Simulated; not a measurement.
## C$_{32}$Br: geometry relaxation (part 1 of 5)

The run: geometry relaxation of C$_{32}$Br (slab, 33 atoms in the cell). Method and program: DFT PBE+D3(BJ), scalar-relativistic, plane waves, PAW, spin-polarised.

The structure derives from a Materials Project entry. The input holds or restrains some coordinates. Forces given for the steps count only the free coordinates. It belongs to a series of runs on one base structure; here: Br at a bridge C-C site, atoms relaxed. Figures and captions count atoms from 1; the log counts them from 0 in places.

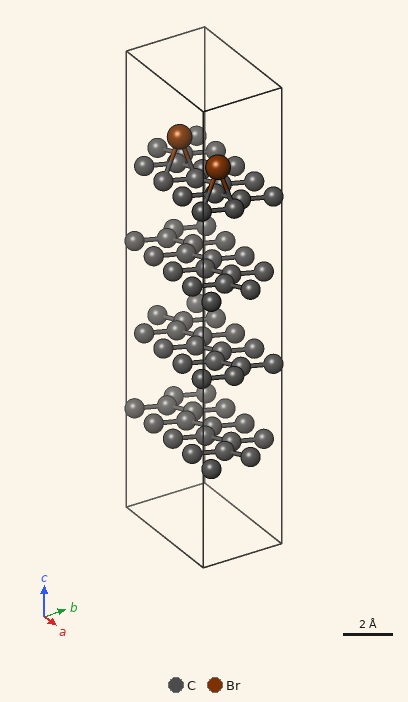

**Figure 1.** The structure as given in the input (ball-and-stick view of the 2 × 1 repeat of the cell, with the vacuum cut short, seen slightly off an axis). An atom can appear more than once, as a periodic image. Near neighbours in the periodic cell (some may lie outside the picture): C has 3 C at 1.42 Å; C has 1 Br at 1.97 Å and 3 C at 1.42 Å; Br has 2 C at 1.97 Å.

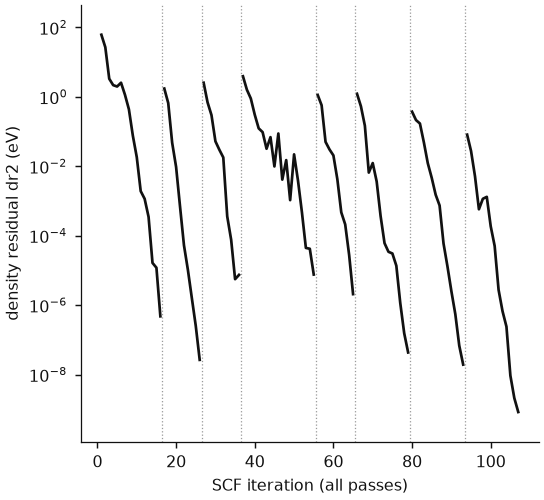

**Figure 2.** Convergence of the self-consistent field: density residual dr2 against the SCF iteration. The dotted lines part the SCF passes of the relaxation: geometry steps, rejected trials and re-solves on a re-selected basis. The 8 passes take 10 to 19 iterations each, 107 in all.

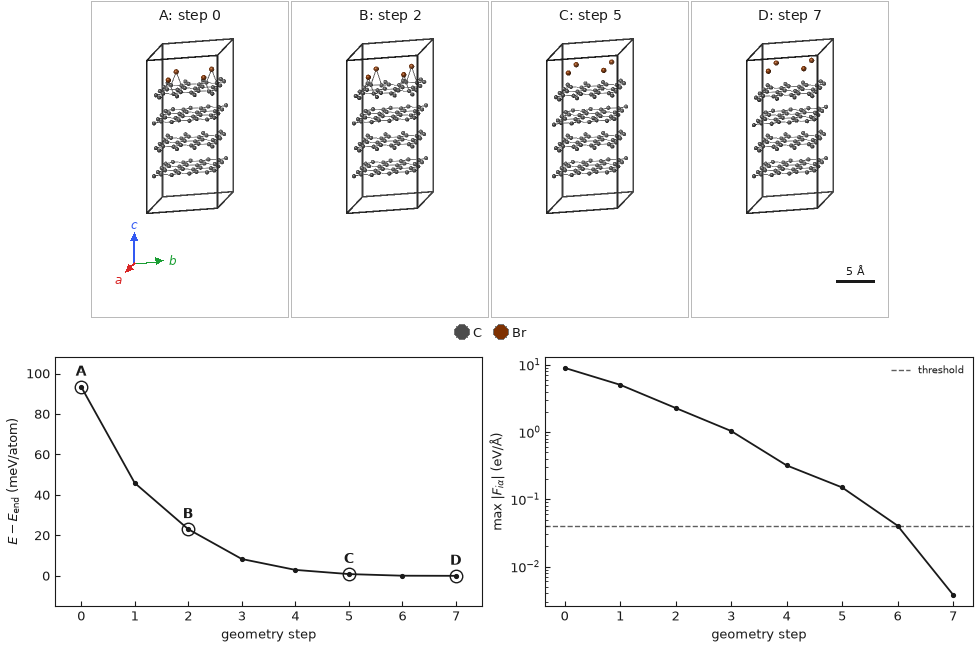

**Figure 3.** Frames of the restrained relaxation (ball-and-stick view of the 2 × 2 repeat of the cell, with the vacuum cut short (origin shifted), seen slightly off an axis) above the curves, on which the letters mark them (the first geometry is step 0 here and step 1 in the log).

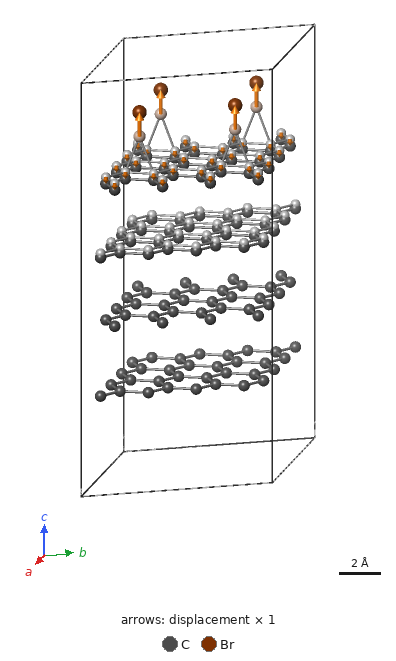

**Figure 4.** Start (faint) and end (solid) with the displacements as orange arrows, at true length (ball-and-stick view of the 2 × 2 repeat of the cell, with the vacuum cut short (origin shifted), seen slightly off an axis). After 7 geometry steps the energy has fallen by 93.5 meV per atom. The largest force component goes from 9 to 0.0038 eV/Å. The atom that moves furthest is Br33 (1.21 Å). Largest moves by element: Br 1.21 Å, C 0.33 Å. The lattice vectors keep their values. Distances before and after: C27–Br33 1.972 → 3.456 Å. Bonds break: C27–Br33 (1.97 → 3.46 Å), C31–Br33 (1.97 → 3.46 Å). (Atoms are counted from 1 in the order of the input.)

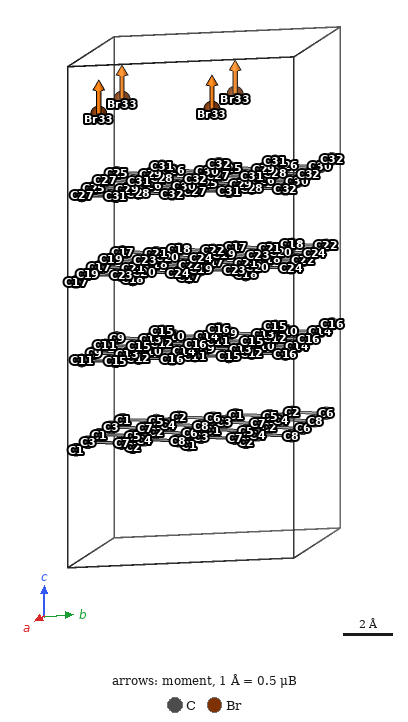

**Figure 5.** Magnetic moments of the sites as orange arrows (ball-and-stick view of the 2 × 2 repeat of the cell, with the vacuum cut short, seen slightly off an axis; atoms are numbered from 1 in the order of the input); small moments hardly show. The run is collinear, so the axis drawn is arbitrary. Site moments: Br33 (0.72 μB). They are counted near the atoms and needn't add up to the moment of the cell.

These pictures come from the run below.

### Input file
```yaml
crystal:
  lattice:
    - [4.91219188, 0.0, 0.0]
    - [-2.45609594, 4.25412364, 0.0]
    - [0.0, 0.0, 32.554888077]
  atoms:
    - { symbol: C, position: [0.04168973, 0.08337946, 0.3071735334] }
    - { symbol: C, position: [0.04168973, 0.58337946, 0.3071735334] }
    - { symbol: C, position: [0.54168973, 0.08337946, 0.3071735334] }
    - { symbol: C, position: [0.54168973, 0.58337946, 0.3071735334] }
    - { symbol: C, position: [0.20831027, 0.41662054, 0.3071735334] }
    - { symbol: C, position: [0.20831027, 0.91662054, 0.3071735334] }
    - { symbol: C, position: [0.70831027, 0.41662054, 0.3071735334] }
    - { symbol: C, position: [0.70831027, 0.91662054, 0.3071735334] }
    - { symbol: C, position: [0.29168973, 0.08337946, 0.4159627323] }
    - { symbol: C, position: [0.29168973, 0.58337946, 0.4159627323] }
    - { symbol: C, position: [0.79168973, 0.08337946, 0.4159627323] }
    - { symbol: C, position: [0.79168973, 0.58337946, 0.4159627323] }
    - { symbol: C, position: [0.45831027, 0.41662054, 0.4159627323] }
    - { symbol: C, position: [0.45831027, 0.91662054, 0.4159627323] }
    - { symbol: C, position: [0.95831027, 0.41662054, 0.4159627323] }
    - { symbol: C, position: [0.95831027, 0.91662054, 0.4159627323] }
    - { symbol: C, position: [0.04168973, 0.08337946, 0.5275173375] }
    - { symbol: C, position: [0.04168973, 0.58337946, 0.5275173375] }
    - { symbol: C, position: [0.54168973, 0.08337946, 0.5275173375] }
    - { symbol: C, position: [0.54168973, 0.58337946, 0.5275173375] }
    - { symbol: C, position: [0.20831027, 0.41662054, 0.5275173375] }
    - { symbol: C, position: [0.20831027, 0.91662054, 0.5275173375] }
    - { symbol: C, position: [0.70831027, 0.41662054, 0.5275173375] }
    - { symbol: C, position: [0.70831027, 0.91662054, 0.5275173375] }
    - { symbol: C, position: [0.29168973, 0.08337946, 0.6363065365] }
    - { symbol: C, position: [0.29168973, 0.58337946, 0.6363065365] }
    - { symbol: C, position: [0.79168973, 0.08337946, 0.6363065365] }
    - { symbol: C, position: [0.79168973, 0.58337946, 0.6363065365] }
    - { symbol: C, position: [0.45831027, 0.41662054, 0.6363065365] }
    - { symbol: C, position: [0.45831027, 0.91662054, 0.6363065365] }
    - { symbol: C, position: [0.95831027, 0.41662054, 0.6363065365] }
    - { symbol: C, position: [0.95831027, 0.91662054, 0.6363065365] }
    - { symbol: Br, position: [0.875, 0.25, 0.6928264666], spin: 1.0 }
basis:
  ecutwfc: 600.0
  fft_grid_basis: typed
kpoints:
  mp_grid: { grid: [6, 6, 1] }
hamiltonian:
  xc: pbe
  dispersion: d3bj
  pseudopotentials: { kind: paw }
scf:
  occupations: { method: gaussian, width: 0.1 }
output:
  forces: true
  eigenvalues: true
  populations: true
efield:
  axis: 3
  dipole_correction: true
  ramp_width: 0.04
magnetization:
  spin_polarized: true
relax:
  adjacent_minimum: "off"
  f_tol: 0.04
  max_steps: 40
  constraints: [{ sites: [0, 1, 2, 3, 4, 5, 6, 7, 8, 9, 10, 11, 12, 13, 14, 15] }]
```

Run as:
```bash
dft run input.yaml --threads 4 --pin off --max-ram 8847MiB --backend cpu --events-out ev --progress --plain --runs-dir out
```

### The program's output
```
Engine: dft, x86_64-unknown-linux-gnu
Pseudopotentials: kind: paw
Pseudopotential: C, paw, valence charge 4, recommended cutoff 420 eV (normal), C.paw
Pseudopotential: Br, paw, valence charge 7, recommended cutoff 420 eV (normal), Br.paw
Functional definition: PBE
  parameter kappa = 0.804
  parameter beta = 0.06672455060314922
  exchange = pbe_x(kappa = kappa, mu = beta*pi^2/3)
  correlation = pbe_c(beta = beta)
Crystal: 33 atoms, lattice volume = 680.302 Å³
Basis set: ecut = 600 eV, 22595 PW (Γ), exchange–correlation on 80×80×540 points (8 copies of the dense FFT grid, shifted against one another)
Bands: 101, of which v1, the nominal top of the filled ones, is band 68 counted from 1 (67 counted from 0)
Symmetry: 4 space group operations
k-points: 13 of 36
Non-local potential: C, projectors of the file, l = 0: 2, l = 1: 2, l = 2: 1
Non-local potential: Br, projectors of the file, l = 0: 2, l = 1: 2, l = 2: 2
PAW form: soft (Blöchl's): semilocal exchange-correlation on the pseudo side does not see the compensation charge
PAW one-centre angular grid: C, 110 points (default); XC on 64 Gauss nodes
PAW one-centre angular grid: Br, 110 points (default); XC on 64 Gauss nodes
Starting moments: Σ|m| = 1 μB on 1 of 33 sites
Initial wavefunctions: pseudopotential atomic-orbital guess
Functional: x = pbe(κ = 0.804, μ = 0.2195149727645171), c = pbe(β = 0.06672455060314922)
```

The PBE+D3(BJ) relaxation behind this (33 atoms in its input) took 16 min on 4 threads of Intel Xeon Platinum 8488C (Sapphire Rapids), with a peak memory of 4 GiB. The host was shared, so the time is rough. The program was a development build.
